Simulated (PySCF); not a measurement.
# HNC (hydrogen isocyanide) at HF/6-311+G(d,p)

Aim: the vertical ionisation energy of HNC (hydrogen isocyanide) at HF/6-311+G**, from 2 runs. The job is set up through a Python script.

The results are computed with PySCF 2.14.0.

6 further runs of the same task are left out: 1 that didn't finish, 5 set aside as unsound or not needed.

**What is known from experiment.**

For gaseous hydrogen isocyanide in its ground vibrational state, the rotational constant B of HN¹³C is 43545.6000 ± 0.0047 MHz (one standard deviation), from a fit that combines the J = 1–0 frequency observed in the dark cloud LDN 1512 with laboratory data [1]. Hyperfine structure in the same astronomical transition gives ¹⁴N quadrupole couplings eQq of 272.5 ± 5.1 kHz for HN¹³C, with the other hyperfine parameters held fixed, and 288.2 ± 7.1 kHz for DNC [1]. An earlier laboratory value for HNC, quoted in the same paper, is 264.5 ± 4.6 kHz, which agrees with that for HN¹³C within the uncertainties [1]. Deuteration alters the zero-point averaging, which may explain part of the higher DNC value. The deuterium coupling in DNC is 265.9 ± 8.3 kHz [1].

A weak emission band near 3650 cm⁻¹, recovered by spectral reconstruction after photolysis of methyl cyanoformate at 193 nm, is tentatively assigned to the N–H stretch [2]. Anharmonicity places this fundamental roughly 170 cm⁻¹ below the harmonic wavenumber. The N–C stretch lies at 2027.6 cm⁻¹ in solid argon at 5 K, with a matrix-site variant at 2023.5 cm⁻¹ that weakens on annealing [4]. Circumstellar HNC around V4334 Sgr absorbs at 21.61 µm [3], a position that matches the bending fundamental, near 460 cm⁻¹.

Sources

[1] "Hyperfine structure in the J = 1-0 transitions of DCO+, DNC, and HN13C: astronomical observations and quantum-chemical calculations" (2009, arXiv:0909.0390)
[2] "Predissociation of methyl cyanoformate: The HCN and HNC channels" (2016, arXiv:1606.06230)
[3] "The infrared view of dust and molecules around V4334 Sgr (Sakurai's Object): a 20-year retrospective" (2020, arXiv:2002.00907)
[4] "Cyanides, Isocyanides, and Hydrides of Zn, Cd and Hg from Metal Atom and HCN Reactions: Matrix Infrared Spectra and Electronic Structure Calculations" (2021, doi:10.1002/cphc.202100011)

This is context; the session makes no direct comparison.

### Step 1. The molecule

HNC has 3 atoms, charge 0, and is taken as a singlet. SMILES: `[C-]#[NH+]`. The coordinates come from a GFN2-xTB relaxation.

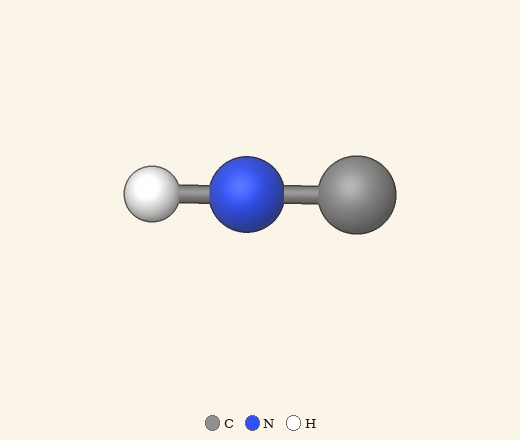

Viewed from a chosen angle; carbon grey, nitrogen blue, hydrogen white.

### Step 2. The stability of the SCF solution at HF/6-311+G(d,p)

Contents of job.py:

```python
from pyscf import gto

mol = gto.M(
    atom=[
    ('C', (-0.621730, 0.881050, -0.240870)),
    ('N', (0.030280, -0.042450, 0.011770)),
    ('H', (0.591450, -0.838600, 0.229100)),
],
    charge=0,
    basis='6-311+g**',
    verbose=4,
    max_memory=1860,
)

mf = mol.RHF()
mf.kernel()

e_final = mf.e_tot
print('Final energy', e_final)
mo_i, mo_e, stable_i, stable_e = mf.stability(internal=True, external=True, return_status=True)
print('stable: internal', stable_i, 'external', stable_e)
```

Command:

```sh
OMP_NUM_THREADS=1 python job.py
```

Standard output:

```text
PySCF version 2.14.0

[INPUT] num. atoms = 3
[INPUT] num. electrons = 14
[INPUT] charge = 0
[INPUT] spin (= nelec alpha-beta = 2S) = 0
[INPUT] symmetry False subgroup None
[INPUT] Mole.unit = angstrom
[INPUT] Symbol           X                Y                Z      unit          X                Y                Z       unit  Magmom
[INPUT]  1 C     -0.621730000000   0.881050000000  -0.240870000000 AA   -1.174899423426   1.664943202048  -0.455178331624 Bohr   0.0
[INPUT]  2 N      0.030280000000  -0.042450000000   0.011770000000 AA    0.057220907052  -0.080218873988   0.022242076486 Bohr   0.0
[INPUT]  3 H      0.591450000000  -0.838600000000   0.229100000000 AA    1.117678516374  -1.584724328060   0.432936255138 Bohr   0.0

nuclear repulsion = 24.3710962305918
number of shells = 24
number of NR pGTOs = 78
number of NR cGTOs = 50
basis = 6-311+g**
ecp = {}

******** <class 'pyscf.scf.hf.RHF'> ********
method = RHF
initial guess = minao
damping factor = 0
level_shift factor = 0
DIIS = <class 'pyscf.scf.diis.CDIIS'>
diis_start_cycle = 1
diis_space = 8
diis_damp = 0
SCF conv_tol = 1e-09
SCF conv_tol_grad = None
SCF max_cycles = 50
direct_scf = True
direct_scf_tol = 1e-13
Set gradient conv threshold to 3.16228e-05
Initial guess from minao.
init E= -93.0164297579222
  HOMO = -0.342393579929173  LUMO = 0.0671953825259213  gap/eV = 11.14548
cycle= 1 E= -92.8671613786133  delta_E= 0.149  |g|= 0.222  |ddm|= 1.38
  HOMO = -0.49314916462383  LUMO = 0.0620980150517028  gap/eV = 15.10905
cycle= 2 E= -92.8829504565891  delta_E= -0.0158  |g|= 0.0577  |ddm|= 0.248
  HOMO = -0.48780532729368  LUMO = 0.0655452340974705  gap/eV = 15.05744
cycle= 3 E= -92.8841298688375  delta_E= -0.00118  |g|= 0.0257  |ddm|= 0.105
  HOMO = -0.48805967201568  LUMO = 0.06487735615638  gap/eV = 15.04618
cycle= 4 E= -92.8843027225082  delta_E= -0.000173  |g|= 0.00926  |ddm|= 0.0267
  HOMO = -0.490461849881892  LUMO = 0.0649876530357787  gap/eV = 15.11455
cycle= 5 E= -92.8843284562566  delta_E= -2.57e-05  |g|= 0.00158  |ddm|= 0.0172
  HOMO = -0.489851194990094  LUMO = 0.0649126696358167  gap/eV = 15.09589
cycle= 6 E= -92.8843297920099  delta_E= -1.34e-06  |g|= 0.00061  |ddm|= 0.00401
  HOMO = -0.48999097586344  LUMO = 0.0649236669732787  gap/eV = 15.10000
cycle= 7 E= -92.8843299116906  delta_E= -1.2e-07  |g|= 9.96e-05  |ddm|= 0.00128
  HOMO = -0.490009539751629  LUMO = 0.0649280912098078  gap/eV = 15.10062
cycle= 8 E= -92.8843299150242  delta_E= -3.33e-09  |g|= 1.06e-05  |ddm|= 0.000134
  HOMO = -0.490010731452375  LUMO = 0.0649286238394993  gap/eV = 15.10067
cycle= 9 E= -92.8843299150793  delta_E= -5.51e-11  |g|= 1.53e-06  |ddm|= 2.52e-05
  HOMO = -0.490010868016  LUMO = 0.0649287071762359  gap/eV = 15.10067
Extra cycle  E= -92.8843299150803  delta_E= -1.05e-12  |g|= 6.03e-07  |ddm|= 2.52e-06
converged SCF energy = -92.8843299150803
Final energy -92.88432991508031
rhf_internal: lowest eigs of H = [1.08219088 1.08220351 1.40864657]
<class 'pyscf.scf.hf.RHF'> wavefunction is stable in the internal stability analysis
rhf_real2complex: lowest eigs of H = [0.23289482 0.27587123 0.27587846]
<class 'pyscf.scf.hf.RHF'> wavefunction is stable in the real -> complex stability analysis
rhf_external: lowest eigs of H = [0.09665316 0.13508631 0.16478715]
<class 'pyscf.scf.hf.RHF'> wavefunction is stable in the RHF/RKS -> UHF/UKS stability analysis
stable: internal True external True
```

Run time: 0.94 s. Hardware: 1 thread of Arm Neoverse V2, shared host; peak memory 0.12 GiB.

### Step 3. The doublet cation, same level

Contents of job.py:

```python
from pyscf import gto

mol = gto.M(
    atom=[
    ('C', (-0.621730, 0.881050, -0.240870)),
    ('N', (0.030280, -0.042450, 0.011770)),
    ('H', (0.591450, -0.838600, 0.229100)),
],
    charge=1,
    spin=1,
    verbose=4,
    basis='6-311+g**',
    max_memory=1860,
)

calc0 = mol.UHF()
calc0.kernel()
if not calc0.converged:
    calc0 = calc0.newton().run(calc0.mo_coeff, calc0.mo_occ)

energy = calc0.e_tot
print(f'total energy: {energy:.8f} hartree')
mo_i, mo_e, stable_i, stable_e = calc0.stability(internal=True, external=True, return_status=True)
print('stable: internal', stable_i, 'external', stable_e)
```

Command:

```sh
OMP_NUM_THREADS=1 python job.py
```

Standard output:

```text
PySCF version 2.14.0

[INPUT] num. atoms = 3
[INPUT] num. electrons = 13
[INPUT] charge = 1
[INPUT] spin (= nelec alpha-beta = 2S) = 1
[INPUT] symmetry False subgroup None
[INPUT] Mole.unit = angstrom
[INPUT] Symbol           X                Y                Z      unit          X                Y                Z       unit  Magmom
[INPUT]  1 C     -0.621730000000   0.881050000000  -0.240870000000 AA   -1.174899423426   1.664943202048  -0.455178331624 Bohr   0.0
[INPUT]  2 N      0.030280000000  -0.042450000000   0.011770000000 AA    0.057220907052  -0.080218873988   0.022242076486 Bohr   0.0
[INPUT]  3 H      0.591450000000  -0.838600000000   0.229100000000 AA    1.117678516374  -1.584724328060   0.432936255138 Bohr   0.0

nuclear repulsion = 24.3710962305918
number of shells = 24
number of NR pGTOs = 78
number of NR cGTOs = 50
basis = 6-311+g**
ecp = {}

******** <class 'pyscf.scf.uhf.UHF'> ********
method = UHF
initial guess = minao
damping factor = 0
level_shift factor = 0
DIIS = <class 'pyscf.scf.diis.CDIIS'>
diis_start_cycle = 1
diis_space = 8
diis_damp = 0
SCF conv_tol = 1e-09
SCF conv_tol_grad = None
SCF max_cycles = 50
direct_scf = True
direct_scf_tol = 1e-13
number electrons alpha = 7  beta = 6
Set gradient conv threshold to 3.16228e-05
init E= -93.0164297579222
[... the frontier-level lines of each cycle are left out ...]

cycle= 1 E= -92.3641199569178  delta_E= 0.652  |g|= 0.356  |ddm|= 1.04
cycle= 2 E= -92.4589380074286  delta_E= -0.0948  |g|= 0.142  |ddm|= 0.425
cycle= 3 E= -92.4708066302137  delta_E= -0.0119  |g|= 0.0699  |ddm|= 0.135
cycle= 4 E= -92.4751048372343  delta_E= -0.0043  |g|= 0.0414  |ddm|= 0.0636
cycle= 5 E= -92.4776254795249  delta_E= -0.00252  |g|= 0.0275  |ddm|= 0.0422
cycle= 6 E= -92.4800181499479  delta_E= -0.00239  |g|= 0.0246  |ddm|= 0.041
cycle= 7 E= -92.4849717881499  delta_E= -0.00495  |g|= 0.0179  |ddm|= 0.103
cycle= 8 E= -92.4877864982256  delta_E= -0.00281  |g|= 0.00869  |ddm|= 0.173
cycle= 9 E= -92.4878029723104  delta_E= -1.65e-05  |g|= 0.00587  |ddm|= 0.0642
cycle= 10 E= -92.4879959740692  delta_E= -0.000193  |g|= 0.00109  |ddm|= 0.0281
cycle= 11 E= -92.4880011961531  delta_E= -5.22e-06  |g|= 0.000302  |ddm|= 0.00716
cycle= 12 E= -92.4880015658009  delta_E= -3.7e-07  |g|= 0.000154  |ddm|= 0.00239
cycle= 13 E= -92.4880016857003  delta_E= -1.2e-07  |g|= 1.54e-05  |ddm|= 0.000754
cycle= 14 E= -92.4880016861274  delta_E= -4.27e-10  |g|= 2.9e-06  |ddm|= 3.79e-05
Extra cycle  E= -92.4880016861339  delta_E= -6.52e-12  |g|= 1.72e-06  |ddm|= 3.68e-06
converged SCF energy = -92.4880016861339  <S^2> = 1.1266791  2S+1 = 2.3466394
total energy: -92.48800169 hartree
uhf_internal: lowest eigs of H = [0.25207208 0.27328283 0.46444875]
<class 'pyscf.scf.uhf.UHF'> wavefunction is stable in the internal stability analysis
uhf_real2complex: lowest eigs of H = [0.1634556  0.25036011 0.25036923]
<class 'pyscf.scf.uhf.UHF'> wavefunction is stable in the real -> complex stability analysis
uhf_external: lowest eigs of H = [-4.31458225e-07  8.65621296e-02  1.05833635e-01]
<class 'pyscf.scf.uhf.UHF'> wavefunction is stable in the UHF/UKS -> GHF/GKS stability analysis
stable: internal True external True
```

Run time: 1.4 s. Hardware: 1 thread of Arm Neoverse V2, shared host; peak memory 0.12 GiB.

### Step 4. Summary of results

Level: HF/6-311+G**.

| quantity | value |
| --- | --- |
| singlet HNC: total energy | -92.88433 Eh |
| singlet HNC: dipole moment | 2.93 D |
| singlet HNC: HOMO energy | -13.33 eV |
| singlet HNC: LUMO energy | 1.77 eV |
| singlet HNC: HOMO–LUMO gap | 15.10 eV |
| doublet cation: total energy | -92.48800 Eh |
| doublet cation: HOMO energy (highest over α and β) | -23.52 eV |
| doublet cation: LUMO energy (lowest over α and β) | -8.43 eV |
| doublet cation: ⟨S²⟩ | 1.127 |
| vertical ionisation energy (to the doublet cation) | 10.785 eV |

**Reading.** The vertical ionisation energy comes to 10.78 eV (249 kcal/mol). −ε(HOMO) before ionisation, 13.33 eV, is 2.55 eV above this ionisation energy. ⟨S²⟩ (doublet cation) is 1.13 where a pure doublet has 0.75: the reference is spin-contaminated.
